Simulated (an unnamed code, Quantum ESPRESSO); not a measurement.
# BP (P6_3mc): third-order response, part 4 of 4

Aim: Raman and infrared lines of BP (P6_3mc).

Quantum ESPRESSO 8.0 development, patched; DFT LDA, scalar-relativistic, plane waves, PseudoDojo norm-conserving pseudopotentials.

So far, highest mode moved by the LO-TO term (cm⁻¹): step 9 (the LO-TO splitting (1 0 0)) 827; step 10 (q direction 0×0×1) 817; step 11 (q direction 1×1×1) 825.

## Step 12: A second program (continued)

Transverse modes. Lines of the infrared spectrum (strongest = 100):

```
position (cm⁻¹)  label  IR intensity ((D/Å)²/amu), degenerate modes summed, relative
            214     E2                                                           0.0
            520     B1                                                           0.0
            776     B1                                                           0.0
            781     E2                                                           0.0
            808     A1                                                            51
            819     E1                                                           100
```

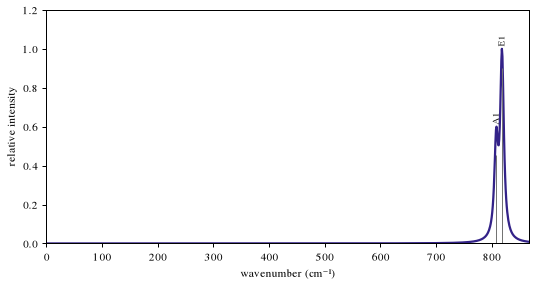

The infrared spectrum, broadened with Lorentzians of width 8 cm⁻¹; bars mark the lines.

Activity x (w_L - w)^4 (n + 1)/w, 532 nm, 300 K. Raman lines, with heights relative to the strongest:

| position (cm⁻¹) | label | Stokes intensity, strongest 100 |
| --- | --- | --- |
| 214 | E2 | 3.9 |
| 520 | B1 | 0.0 |
| 776 | B1 | 0.0 |
| 781 | E2 | 38 |
| 808 | A1 | 100 |
| 819 | E1 | 25 |

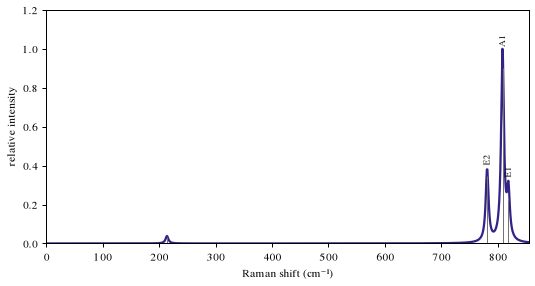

The Raman spectrum, broadened with Lorentzians of width 6 cm⁻¹; bars mark the lines.

The log warns that the force constants on this k mesh are to be taken as unconverged.

## Step 13: The two compared: QE PseudoDojo and the unnamed code, PseudoDojo

Numbers from this step:

- root-mean-square difference: 0 cm⁻¹
- largest difference: 0.01 cm⁻¹

Frequencies side by side, by row:

```csv
q (reciprocal lattice),mode,QE PseudoDojo (cm⁻¹),"unnamed code, PseudoDojo (cm⁻¹)"
0 0 0,1,0,0
0 0 0,2,0,0
0 0 0,3,0,0
0 0 0,4,213.8,213.8
0 0 0,5,213.8,213.8
0 0 0,6,520.1,520.1
0 0 0,7,776,776
0 0 0,8,781,781
0 0 0,9,781,781
0 0 0,10,808.5,808.5
0 0 0,11,818.8,818.8
0 0 0,12,818.8,818.8
```

The two runs side by side. Further quantities:

```csv
quantity,QE PseudoDojo,"unnamed code, PseudoDojo"
mean ε∞,9.187,9.139
"largest Born charge in size (e; the first before, the second after the charge sum rule)",0.677,0.669
summed IR intensity ((D/Å)²/amu),7.716,7.723
summed Raman activity (Å⁴/amu),908.6,933.4
```

At the zone centre the largest difference (acoustic modes at Γ apart) is 0.001 % of the highest mode; the summed Raman activity differs by 2.7 %.

## Step 14: Summary of results

```yaml
space_group_after_relaxation: P6_3mc
volume_per_atom: 11.3 Å³
gap_on_the_k_mesh: 0.794 eV
highest_optical_zone_centre_mode_no_lo_to_term: 818.8 cm⁻¹
lowest_optical_zone_centre_mode: 213.8 cm⁻¹
highest_mode_moved_by_the_lo_to_term_probably_not_converged_in_the_k_mesh: 826.8 cm⁻¹
mean_high_frequency_dielectric_constant_probably_not_converged_in_the_k_mesh: 9.19
largest_born_charge_in_size_third_of_the_trace_probably_not_converged_in_the_k_mesh: 0.677 e
mean_static_dielectric_constant_probably_not_converged_in_the_k_mesh: 9.37
imaginary_optical_modes_at_the_zone_centre_no_q_mesh_in_this_session: none
largest_difference_from_dft_pseudodojo: 0.01 cm⁻¹
```

The largest Raman activity of BP (P6_3mc) lies at 808 cm⁻¹ and the strongest infrared line at 819 cm⁻¹ (transverse modes). At the LDA level the optical modes of BP (P6_3mc) at the zone centre (no LO-TO term) run from 214 to 819 cm⁻¹. Along the directions run, the highest mode that the macroscopic field moves lies at 827 cm⁻¹. Lattice motion raises the mean dielectric constant from 9.187 to 9.369. The Born charges miss their sum rule by 0.069 e, a sign that the k mesh or the cutoff is short for the field response. The Raman intensities rest on static tensors of the transverse modes; green light lies near or above this gap, where resonance changes them. ε∞, the Born charges and what follows from them are probably not converged in the k mesh. Of the 9 optical modes, 4 are Raman active alone, 2 are silent and 3 are both infrared and Raman active. QE PseudoDojo and the unnamed code, PseudoDojo agree to 0.01 cm⁻¹ (0.001 % of the highest mode compared) on all solved modes but the acoustic ones at Γ, without the LO-TO term. These are harmonic frequencies at zero temperature: anharmonic shifts and linewidths and thermal expansion are left out. The relaxation ran at 68 Ry, under the 76 Ry recommended for these files; the stress of so short a basis can leave the cell about one per cent too small. The unnamed code warns that the cutoff lies 11 % under the one recommended for these files; agreement at one cutoff is not convergence. The unnamed code's log warns that force constants on this k mesh are to be taken as unconverged, an error that the frequencies of both programs share. The build is a development version in which the Raman tensors of release 7.5 are mended; dynmat.x leaves out the electro-optic term of LO lines. The structure comes from a database and need not be the phase that is stable at ambient conditions.

Run time: 68 s on 8 threads of Arm Neoverse V2, shared host (unnamed code, DFPT phonons and Raman tensors, LDA, BP, 4 atoms, k-mesh 9×9×4, cutoff 925.2 eV).

[Host names and launcher messages were left out of these logs when they were recorded.]

[Logs are printed without paths, hosts, clocks, repeated set-up lines and the standing remarks that a program may print on its own settings, such as how far it seeks lower states.]

[Hosts, paths, dates, database ids (printed as entryN), source tags and the programs' standing remarks are cut or masked in the printed files.]
